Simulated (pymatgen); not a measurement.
# In₂Ag seen with X-rays and with neutrons

In₂Ag in the tetragonal space group I4/mcm, a = 6.869 Å and c = 5.604 Å. Both patterns were computed from this one structure by kinematic theory, for X-rays of 0.7749 Å and neutrons of 1.494 Å (nuclear scattering alone). The axis Q = 4π sin θ/λ doesn’t depend on the wavelength, so lines of the same planes stand at the same place.

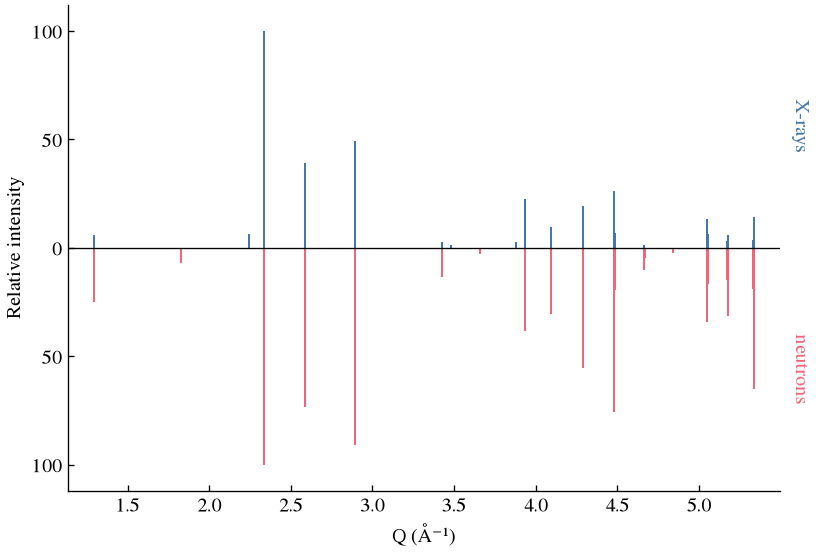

(211), at d = 2.694 Å, is the strongest line with both in the range shown. (314) goes from 14 % with X-rays to 65 % with neutrons. X-rays scatter from electrons, so In with 49 of them outweighs Ag with 47, and the atoms' scattering falls off towards high Q. Neutrons scatter from nuclei, without such a fall-off, and with scattering lengths that have nothing to do with the number of electrons: 4.1 fm for In and 5.9 fm for Ag. Both patterns are scaled to their strongest line in the range shown; lines under about 2 % are missing.

Measured cost of the runs behind these results (pymatgen, In2Ag), all on 1 thread of Arm Neoverse N1, shared host:

| run | wall time |
| --- | --- |
| X-ray powder pattern | 2.3 s |
| neutron powder pattern | 2 s |
